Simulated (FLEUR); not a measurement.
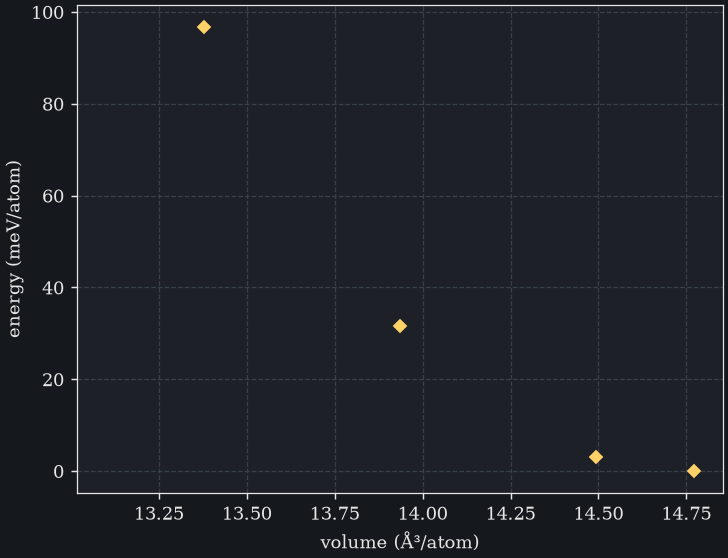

The figure shows the energy against volume for TiPd₃, space group Pm-3m (No. 221).

Cell as given: a = 3.820 Å, b = 3.820 Å, c = 3.820 Å, α = 90.00°, β = 90.00°, γ = 90.00°; 4 atoms.

Calculation (FLEUR MaX-R8.1 (later development tree)): all-electron LAPW DFT, no spin polarisation; energies at scaled volumes of the given cell, shape and fractions fixed, counted from the fit's minimum, third-order Birch-Murnaghan fit. Level: r2SCAN.

k mesh 7×7×7; occupations Fermi–Dirac; smearing width 0.05 eV; potentials all electron; program settings basis FLAPW, kmax 4.28 1/bohr.

The point at volume 13.10 Å³/atom is left out of the plot. What does the calculation give there?

| volume (Å³/atom) | energy (meV/atom) |
| --- | --- |
| 13.10 | 146 |

Note: the fit and the printed pressures don't fully agree, or the minimum lies near the end of the range.
